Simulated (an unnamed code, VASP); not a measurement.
# Cross-check of YN between VASP and the unnamed code

One calculation is typed for both programs; each brings its own data sets and cutoff. How far apart do they land?

Program: the unnamed code. Level of theory: plane waves, with VASP 6.6.1 beside it; relaxation of cell and atoms at PBE with D3(BJ). Results are calculated unless marked as measured.

### 1. Starting point

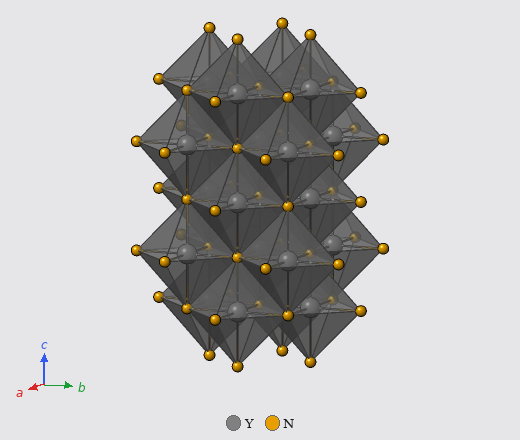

Start, viewed slightly off an axis; yttrium grey, nitrogen orange. 1×1×2 cells are drawn. This picture shows the conventional cell, with its axes. Some periodic images of atoms are drawn too.

Coordinates:

```xyz
2
Lattice="0.0000 2.4468 2.4468 2.4468 0.0000 2.4468 2.4468 2.4468 0.0000" Properties=species:S:1:pos:R:3 pbc="T T T"
Y     2.4468    2.4468    2.4468
N     0.0000    0.0000    0.0000
```

### 2. VASP: relaxation of cell and atoms, PBE with D3(BJ)

The relaxed volume is the usual yardstick between codes: its relative difference is about their pressure difference at one cell divided by the bulk modulus.

Lines of VASP's logs that name or quote its potential files are left out.

INCAR

```
SYSTEM = YN
PREC = Accurate
ENCUT = 560
EDIFF = 1E-06
NELM = 100
ISMEAR = -1
SIGMA = 0.05
LREAL = .FALSE.
ALGO = Normal
GGA = PE
IVDW = 12
NBANDS = 14
LASPH = .TRUE.
LORBIT = 11
LWAVE = .FALSE.
LCHARG = .FALSE.
KPAR = 2
IBRION = 2
NSW = 60
ISIF = 3
EDIFFG = -0.01
```

POSCAR

```
YN
1.0
    0.0000000000      2.4467500000      2.4467500000
    2.4467500000      0.0000000000      2.4467500000
    2.4467500000      2.4467500000      0.0000000000
Y N
1 1
Direct
    0.5000000000      0.5000000000      0.5000000000
    0.0000000000      0.0000000000      0.0000000000
```

KPOINTS

```
Automatic mesh
0
Gamma
8 8 8
0 0 0
```

The projector-augmented-wave data sets are Y_sv and N (PBE family, release 64).

On the command line:

```bash
> mpirun -np 2 vasp_std
```

Numbers of over 12 decimals in the logs are rounded to 6 here.

What it wrote:

```text
[banner, memory and clock lines left out]
running    2 mpi-ranks, on    1 nodes
 distrk:  each k-point on    1 cores,    2 groups
 distr:  one band on    1 cores,    1 groups

 POSCAR found type information on POSCAR Y N
 POSCAR found :  2 types and       2 ions
 LDA part: xc-table for (Slater+PW92), standard interpolation
 POSCAR, INCAR and KPOINTS ok, starting setup
 FFT: planning ... GRIDC
 FFT: planning ... GRID_SOFT
 FFT: planning ... GRID
 WAVECAR not read
 entering main loop
       N       E                     dE             d eps       ncg     rms          rms(c)
DAV:   1     0.535543889615E+02    0.53554E+02   -0.84800E+03   812   0.120E+03
DAV:   2    -0.179646325817E+02   -0.71519E+02   -0.65275E+02  1096   0.246E+02
DAV:   3    -0.218348549632E+02   -0.38702E+01   -0.38494E+01  1114   0.473E+01
DAV:   4    -0.219249101075E+02   -0.90055E-01   -0.90011E-01   978   0.583E+00
DAV:   5    -0.219269781269E+02   -0.20680E-02   -0.20680E-02  1012   0.700E-01    0.308E+01
DAV:   6    -0.184385624236E+02    0.34884E+01   -0.10124E+01   914   0.268E+01    0.331E+01
DAV:   7    -0.182520562597E+02    0.18651E+00   -0.93066E-01   960   0.718E+00    0.240E+01
DAV:   8    -0.182454423524E+02    0.66139E-02   -0.32616E-01  1058   0.497E+00    0.985E+00
DAV:   9    -0.182263391843E+02    0.19103E-01   -0.38268E-02   896   0.186E+00    0.121E+00
DAV:  10    -0.182268545157E+02   -0.51533E-03   -0.20449E-03  1042   0.382E-01    0.723E-01
DAV:  11    -0.182269701718E+02   -0.11566E-03   -0.24047E-04   908   0.160E-01    0.188E-01
DAV:  12    -0.182269670422E+02    0.31296E-05   -0.38274E-05  1024   0.477E-02    0.710E-03
DAV:  13    -0.182269670597E+02   -0.17532E-07   -0.80876E-07   656   0.946E-03
   1 F= -.18872056E+02 E0= -.18871823E+02  d E =-.188721E+02
 curvature:   0.00 expect dE= 0.000E+00 dE for cont linesearch  0.000E+00
 trial: gam= 0.00000 g(F)=  0.536E-59 g(S)=  0.164E-01 ort = 0.000E+00 (trialstep = 0.100E+01)
 search vector abs. value=  0.164E-01
 bond charge predicted
       N       E                     dE             d eps       ncg     rms          rms(c)
DAV:   1    -0.183106630717E+02   -0.83696E-01   -0.22821E+00  1208   0.115E+01    0.357E+00
DAV:   2    -0.182168117870E+02    0.93851E-01   -0.15127E-01  1024   0.311E+00    0.146E+00
DAV:   3    -0.181981123755E+02    0.18699E-01   -0.84638E-02  1280   0.191E+00    0.156E+00
DAV:   4    -0.181985940333E+02   -0.48166E-03   -0.73303E-03  1224   0.610E-01    0.104E+00
DAV:   5    -0.182018201240E+02   -0.32261E-02   -0.37668E-03  1302   0.350E-01    0.117E-01
DAV:   6    -0.182018185496E+02    0.15744E-05   -0.39414E-04  1120   0.149E-01    0.123E-01
DAV:   7    -0.182019159271E+02   -0.97377E-04   -0.11539E-04  1226   0.866E-02    0.543E-03
DAV:   8    -0.182019154637E+02    0.46338E-06   -0.41275E-06   852   0.166E-02
   2 F= -.18870812E+02 E0= -.18870493E+02  d E =0.124423E-02
 trial-energy change:    0.001244  1 .order    0.001617   -0.016445    0.019679
 step:   0.4707(harm=  0.4552)  dis= 0.00000  next Energy=   -18.875965 (dE=-0.391E-02)
 bond charge predicted
       N       E                     dE             d eps       ncg     rms          rms(c)
DAV:   1    -0.182506710756E+02   -0.48755E-01   -0.63851E-01  1242   0.603E+00    0.188E+00
DAV:   2    -0.182234613666E+02    0.27210E-01   -0.46382E-02  1060   0.170E+00    0.811E-01
DAV:   3    -0.182185418949E+02    0.49195E-02   -0.27026E-02  1282   0.102E+00    0.843E-01
DAV:   4    -0.182188051598E+02   -0.26326E-03   -0.15683E-03  1158   0.292E-01    0.570E-01
DAV:   5    -0.182198014204E+02   -0.99626E-03   -0.12162E-03  1306   0.200E-01    0.660E-02
DAV:   6    -0.182198030140E+02   -0.15936E-05   -0.67372E-05  1128   0.629E-02    0.434E-02
DAV:   7    -0.182198254185E+02   -0.22405E-04   -0.32389E-05  1312   0.391E-02    0.237E-03
DAV:   8    -0.182198254815E+02   -0.63000E-07   -0.69521E-07   584   0.574E-03
   3 F= -.18875971E+02 E0= -.18875699E+02  d E =-.391452E-02
 curvature:  -0.23 expect dE=-0.315E-09 dE for cont linesearch -0.315E-09
 trial: gam= 0.00000 g(F)=  0.649E-59 g(S)=  0.138E-08 ort =-0.477E-05 (trialstep = 0.894E+00)
 search vector abs. value=  0.148E-08
 reached required accuracy - stopping structural energy minimisation
```

OUTCAR, selected parts (step 2):

```text
ion  position               nearest neighbor table
   1  0.500  0.500  0.500-   2 2.45   2 2.45   2 2.45   2 2.45   2 2.45   2 2.45
   2  0.000  0.000  0.000-   1 2.45   1 2.45   1 2.45   1 2.45   1 2.45   1 2.45

  LATTYP: Found a face centered cubic cell.
 ALAT       =     4.8935000000

 Subroutine GETGRP returns: Found 48 space group operations
 (whereof 48 operations were pure point group operations)

The static configuration has the point symmetry O_h .

 Found     29 irreducible k-points:

   k-points           NKPTS =     29   k-points in BZ     NKDIM =     29   number of bands    NBANDS=     14

   dimension x,y,z NGX =    28 NGY =   28 NGZ =   28
   dimension x,y,z NGXF=    56 NGYF=   56 NGZF=   56

   ENCUT  =  560.0 eV  41.16 Ry    6.42 a.u.   6.68  6.68  6.68*2*pi/ulx,y,z

   NELECT =      16.0000    total number of electrons

 k-points in reciprocal lattice and weights: Automatic mesh
   0.00000000  0.00000000  0.00000000       0.002
   0.12500000  0.00000000  0.00000000       0.016
   0.25000000  0.00000000  0.00000000       0.016
   0.37500000  0.00000000  0.00000000       0.016
   0.50000000  0.00000000  0.00000000       0.008
   0.12500000  0.12500000  0.00000000       0.012
   0.25000000  0.12500000  0.00000000       0.047
   0.37500000  0.12500000  0.00000000       0.047
   0.50000000  0.12500000  0.00000000       0.047
[...]
-0.37500000  0.50000000  0.12500000       0.023
  -0.25000000  0.50000000  0.25000000       0.012

 Edisp (eV)   -0.66890

 average (electrostatic) potential at core
       1 -34.4530       2 -62.5527

 E-fermi :   4.3183

 k-point     1 :       0.0000    0.0000    0.0000
  band No.  band energies     occupation
    ...
      4     -16.1703      2.00000
      5      -8.7137      2.00000
      6       4.2357      1.67822
      7       4.2357      1.67822
      8       4.2357      1.67822
      9       7.3964      0.00000
     10       7.3964      0.00000
     11       7.3964      0.00000
     12       8.5128      0.00000
     13       9.4093      0.00000
    ...

 k-point     2 :       0.1250    0.0000    0.0000
  band No.  band energies     occupation
    ...
      4     -16.1833      2.00000
      5      -8.4373      2.00000
      6       3.3246      2.00000
      7       3.7279      1.99999
      8       3.7279      1.99999
      9       7.5116      0.00000
     10       7.7769      0.00000
     11       7.7769      0.00000
     12       9.3678      0.00000
     13      10.1854      0.00000
    ...

 k-point     3 :       0.2500    0.0000    0.0000
  band No.  band energies     occupation
    ...
      4     -16.2142      2.00000
      5      -7.7939      2.00000
      6       1.7868      2.00000
      7       2.8440      2.00000
      8       2.8440      2.00000
      9       7.9360      0.00000
     10       8.7556      0.00000
     11       8.7556      0.00000
     12      10.9069      0.00000
     13      11.8795      0.00000
    ...

 Edisp (eV)   -0.65615

  Total       0.00014     0.00014     0.00014     0.00000     0.00000    -0.00000
  in kB       0.00769     0.00769     0.00769     0.00000     0.00000    -0.00000
  external pressure =        0.01 kB  Pullay stress =        0.00 kB

  energy-cutoff  :      560.00
  volume of cell :       28.82
      direct lattice vectors                 reciprocal lattice vectors
     0.000000000  2.433508021  2.433508021    -0.205464702  0.205464702  0.205464702
     2.433508021  0.000000000  2.433508021     0.205464702 -0.205464702  0.205464702
     2.433508021  2.433508021 -0.000000000     0.205464702  0.205464702 -0.205464702

 POSITION                                       TOTAL-FORCE (eV/Angst)
 -----------------------------------------------------------------------------------
      2.43351      2.43351      2.43351        -0.000000      0.000000      0.000000
      0.00000      0.00000     -0.00000         0.000000     -0.000000     -0.000000
 -----------------------------------------------------------------------------------
    total drift:                                0.000000      0.000000      0.000000

  FREE ENERGIE OF THE ION-ELECTRON SYSTEM (eV)
  ---------------------------------------------------
  free  energy   TOTEN  =       -18.8759708977 eV

  energy  without entropy=      -18.8754273068  energy(sigma->0) =      -18.87569910

 reached required accuracy - stopping structural energy minimisation

 total charge
# of ion       s       p       d       f       tot
--------------------------------------------------
    1        2.196   6.554   1.082   0.097   9.930
    2        1.243   2.418   0.000   0.000   3.661
--------------------------------------------------
tot          3.440   8.972   1.082   0.097  13.591

[... 3 further parts left out ...]
```

CONTCAR:

```
YN
   1.00000000000000
     0.0000000000000000    2.4335080214499727    2.4335080214499727
     2.4335080214499727    0.0000000000000000    2.4335080214499727
     2.4335080214499727    2.4335080214499727   -0.0000000000000000
  Y               N
     1     1
Direct
     0.5000000000000000    0.5000000000000000    0.5000000000000000
     0.0000000000000000    0.0000000000000000    0.0000000000000000
```

### 3. The unnamed code: relaxation of cell and atoms, PBE with D3(BJ)

The unnamed code runs on its default PAW (the set named soft_2) files.

The same cell, functional, mesh and smearing now go to the unnamed code, which takes its cutoff from its data sets.

input.yaml

```yaml
crystal:
  lattice:
    - [0.0, 2.44675, 2.44675]
    - [2.44675, 0.0, 2.44675]
    - [2.44675, 2.44675, 0.0]
  atoms:
    - { symbol: "Y", position: [0.5, 0.5, 0.5] }
    - { symbol: "N", position: [0.0, 0.0, 0.0] }
hamiltonian:
  xc: pbe
  pseudopotentials: { kind: paw }
  dispersion: d3bj
kpoints:
  mp_grid: { grid: [8, 8, 8] }
scf:
  occupations: { method: fermi_dirac, width: 0.05 }
relax:
  f_tol: 0.01
  max_steps: 60
  cell: { stress_tol: 0.05 }
output:
  forces: true
  stress: true
```

On the command line:

```bash
> dft run input.yaml --threads 4 --pin off --max-ram 9216MiB --backend cpu --events-out ev --progress --plain --runs-dir out
```

What it wrote:

```text
Engine: dft, aarch64-unknown-linux-gnu
Pseudopotentials: kind: paw
Pseudopotential: Y, paw, valence charge 11, recommended cutoff 420 eV (normal), Y.paw
Pseudopotential: N, paw, valence charge 5, recommended cutoff 420 eV (normal), N.paw
Functional definition: PBE
  parameter kappa = 0.804
  parameter beta = 0.066725
  exchange = pbe_x(kappa = kappa, mu = beta*pi^2/3)
  correlation = pbe_c(beta = beta)
Crystal: 2 atoms, lattice volume = 29.295 Å³
Basis set: ecut = 420 eV, 537 PW (Γ), exchange–correlation on 48×48×48 points (8 copies of the dense FFT grid, shifted against one another)
Bands: 12, of which v1, the nominal top of the filled ones, is band 8 counted from 1 (7 counted from 0)
Symmetry: 48 space group operations
Space group: Fm-3m (ITA 225), of the structure as read, at distance tolerance 3.1e-5 Å
k-points: 29 of 512
Non-local potential: Y, projectors of the file, l = 0: 3, l = 1: 2, l = 2: 2, l = 3: 1
Non-local potential: N, projectors of the file, l = 0: 2, l = 1: 2, l = 2: 1
PAW form: soft (Blöchl's): semilocal exchange-correlation on the pseudo side does not see the compensation charge
PAW one-centre angular grid: Y, 590 points (default); XC on 64 Gauss nodes
PAW one-centre angular grid: N, 110 points (default); XC on 64 Gauss nodes
Initial density: superposition of atomic densities (neutral atoms: chi_scale 0, normalization atom), corrected by the library's trained network
Initial wavefunctions: pseudopotential atomic-orbital guess
Functional: x = pbe(κ = 0.804, μ = 0.219515), c = pbe(β = 0.066725)
SCF iter   1: F=—  HF=-4236.723850 eV  |F-HF|=—  |Δ(HF+E_count)|=         —  Δρ=4.60e-4  dr2=3.93e-5  ethr=1.77e-3  ⟨swp⟩=5.4  Hψ=1826  notcnv=0
preconditioner: auto → none  [insulator: Δε(μ)=0.197 eV  Ē_g=16.985 eV  σ=0.050 eV  W_gap=0.76  n_scr=8 (ndim 8)  ℏωp=25.7 eV  f_vac=0.000  D(μ)=0.05/eV (n_scr^D=0)  ε∞_Penn≈3.3]
SCF iter   2: F=—  HF=-4236.723544 eV  |F-HF|=—  |Δ(HF+E_count)|=   3.06e-4  Δρ=2.03e-4  dr2=3.66e-6  ethr=2.46e-7  ⟨swp⟩=2.9  Hψ=888  notcnv=0
SCF iter   3: F=—  HF=-4236.723557 eV  |F-HF|=—  |Δ(HF+E_count)|=   1.33e-5  Δρ=1.09e-4  dr2=8.62e-7  ethr=2.29e-8  ⟨swp⟩=2.3  Hψ=561  notcnv=0
iter 4 did not close the SCF: its close was put off for the readings that it lacked (scf_convergence_deferred on its scf_iter line)
SCF iter   4: F=-4236.723563 eV  HF=-4236.723563 eV  |F-HF|=1.59e-10  |Δ(HF+E_count)|=   6.26e-6  Δρ=8.01e-6  dr2=1.06e-8  ethr=5.39e-9  ⟨swp⟩=2.0  Hψ=552  notcnv=0
iter 5 did not close the SCF: its close was put off for the readings that it lacked (scf_convergence_deferred on its scf_iter line)
SCF iter   5: F=-4236.723563 eV  HF=-4236.723563 eV  |F-HF|=6.94e-10  |Δ(HF+E_count)|=   6.10e-9  Δρ=3.03e-6  dr2=1.53e-9  ethr=6.61e-11  ⟨swp⟩=2.4  Hψ=499  notcnv=0
SCF iter   6: F=-4236.723563 eV  HF=-4236.723563 eV  |F-HF|=3.64e-12  |Δ(HF+E_count)|=  3.63e-10  Δρ=1.59e-7  dr2=6.38e-12  ethr=9.59e-12  ⟨swp⟩=1.1  Hψ=1031  notcnv=0
SCF 1 converged in 6 iterations: F = -4236.723563 eV  dr2 = 6.38e-12
  greatest PAW one-centre occupation: 0.993 electrons in one spin orbital (limit 2), on the Y atom at site 0 (counted from 0), in its partial waves of l = 0
relax step   1: F+E_penalty+E_count = -4236.72356325 eV  Δ(F+E_penalty+E_count) = +0.000e0 eV  max|allowed force component| = 8.441e-29 eV/Å  Δτ_max = 0.0000 Å  P = -2.418 GPa  Ω = 29.295 Å³  (6 SCF iters, dr2 threshold 1.00e-7 eV, accepted)
[...]
relax step   2: F+E_penalty+E_count = -4236.72427300 eV  Δ(F+E_penalty+E_count) = -7.098e-4 eV  max|allowed force component| = 2.925e-30 eV/Å  Δτ_max = 0.0000 Å  P = +2.875 GPa  Ω = 28.399 Å³  energy of the carried Pulay correction = +1.603e-3 eV  (6 SCF iters, dr2 threshold 2.00e-7 eV, rejected (line search))
[...]
relax step   3: F+E_penalty+E_count = -4236.72756124 eV  Δ(F+E_penalty+E_count) = -3.998e-3 eV  max|allowed force component| = 5.193e-29 eV/Å  Δτ_max = 0.0000 Å  P = -0.062 GPa  Ω = 28.879 Å³  energy of the carried Pulay correction = +7.386e-4 eV  (6 SCF iters, accepted)
[...]
relax step   4: F+E_penalty+E_count = -4236.72758187 eV  Δ(F+E_penalty+E_count) = -2.063e-5 eV  max|allowed force component| = 7.494e-30 eV/Å  Δτ_max = 0.0000 Å  P = -0.001 GPa  Ω = 28.869 Å³  energy of the carried Pulay correction = +7.572e-4 eV  (7 SCF iters, dr2 threshold 9.55e-9 eV, accepted)
[...]
relax step   5: F+E_penalty+E_count = -4236.72687909 eV  Δ(F+E_penalty+E_count) = +7.028e-4 eV  max|allowed force component| = 7.001e-30 eV/Å  Δτ_max = 0.0000 Å  P = -0.042 GPa  Ω = 28.869 Å³  stress off target by 4.15e-2 GPa  SCF on the basis re-selected at this cell (its energy is not comparable with the rows above)  (8 SCF iters)
basis re-selected at this cell: Δ(F+E_penalty+E_count) = +7.028e-4 eV, ΔP = -0.041 GPa vs the last step (what re-selecting the basis moved, of the pressure what is left beyond the Pulay correction that the steps carried, after the strain that the cell walked since its last selection, with what the two solves' SCF thresholds leave and, on support functions, any second-order correction that the steps lacked; it is no m [...]
SCF converged after 8 iterations
Free energy (F): -4236.726879 eV
Harris-Foulkes:  -4236.726879 eV  (|F-HF|=1.82e-12)
Internal energy: -4236.726352 eV  (E = F + TS)
E sigma→0 (E₀):  -4236.726616 eV
Entropy (-TS):   -0.000527 eV (-0.264 meV/atom)
Fermi energy:    12.222981 eV
--- Per-component energies (eV) ---
  E_band       = -46.995588
  E_kinetic    = 438.125312
  E_local      = -598.591064  (includes V_loc(G=0)·N_el)
  E_nonlocal   = 94.822301
  E_hartree    = 184.634015
  E_xc         = -235.929293
  E_vxc        = -278.785893  (∫ρ·V_xc dr)
  E_paw        = -2952.195724  (= ΣΔE_a)
  E_vpaw       = -71.834367  (= ΣTr[D̂ρ^β])
  E_aug_tail   = 0.000095  (compensation charges beyond the density's cutoff)
  E_ewald      = -1166.936735
  E_disp       = -0.655258  (pairwise vdW)
  E_smearing   = -0.000527  (= −TS)
  E_closure    = 0.000000  (closes the sum)
  Σ components = -4236.726879   (vs F -4236.726879, Δ=0.00e0)
--- Forces (eV/Å), atoms counted from 1 ---
  atom   1  Y      0.00000000    -0.00000000    -0.00000000
  atom   2  N     -0.00000000     0.00000000    -0.00000000
  max |Σ_I F_I| component: 1.33e-29 eV/Å
--- Stress (GPa, compression-positive) ---
       -0.041537      -0.000000      -0.000000
       -0.000000      -0.041537      -0.000000
       -0.000000      -0.000000      -0.041537
  P = ⅓ Tr σ = -0.0415 GPa (-0.415 kbar)
--- Relaxed structure (4 steps of the walk, 3 accepted, 1 SCFs on fresh bases) ---
  F+E_penalty+E_count = -4236.72687909 eV   max|allowed force component| = 7.001e-30 eV/Å   (the final SCF, on the basis selected at the relaxed cell)
  cell:  # Å, volume = 28.8685 Å³
    - [0, 2.434809, 2.434809]
    - [2.434809, 0, 2.434809]
    - [2.434809, 2.434809, 0]
  atoms:
    - { symbol: Y, position: [0.5, 0.5, 0.5] }
    - { symbol: N, position: [0, 0, 0] }
```

It took 1.1 s on 4 threads of Arm Neoverse V2, shared host; peak memory 0.3 GiB; 3.2 s of CPU time.

### 4. Side by side

Known differences besides the PAW data sets themselves: both relaxations stop at a tolerance, which leaves soft axes loose, and VASP keeps its plane-wave basis; the cutoff is 420 eV in the unnamed code and 560 eV in VASP; the unnamed code adds a Pulay correction to the stress that steers its cell, VASP none. Total energies have different zeros and are not compared.

The two programs side by side:

| quantity | unnamed code | VASP | difference |
| --- | --- | --- | --- |
| volume (Å³) | 28.87 | 28.82 | +0.16 % |
| edge a after relaxation, in the typed setting (Å) | 3.443 | 3.442 | +0.05 % |

The walks stopped with -0.04 GPa left in the unnamed code and 0.00 GPa in VASP; each walk ends within a tolerance, so the volume difference is uncertain by about these residues over the bulk modulus, most in soft cells.

### 5. Summary of results

```json
{"difference in volume (relaxation of cell and atoms, PBE with D3(BJ))": "0.16 %"}
```

**Reading.** The difference in volume is 0.16 % (relaxation of cell and atoms, PBE with D3(BJ)), within the 1.2 % picked in this series as the mark of a large difference, as far as the stopping tolerances let one tell. How closely two codes agree says nothing of how well the functional describes the real material.

[Lines on the potential files, build, host, timing and source positions are cut from VASP's logs without a mark.]

[Logs are printed without paths, hosts, clocks, repeated set-up lines and the standing remarks that a program may print on its own settings, such as how far it seeks lower states.]

[Hosts, paths, dates, database ids (printed as entryN), source tags and the programs' standing remarks are cut or masked in the printed files.]
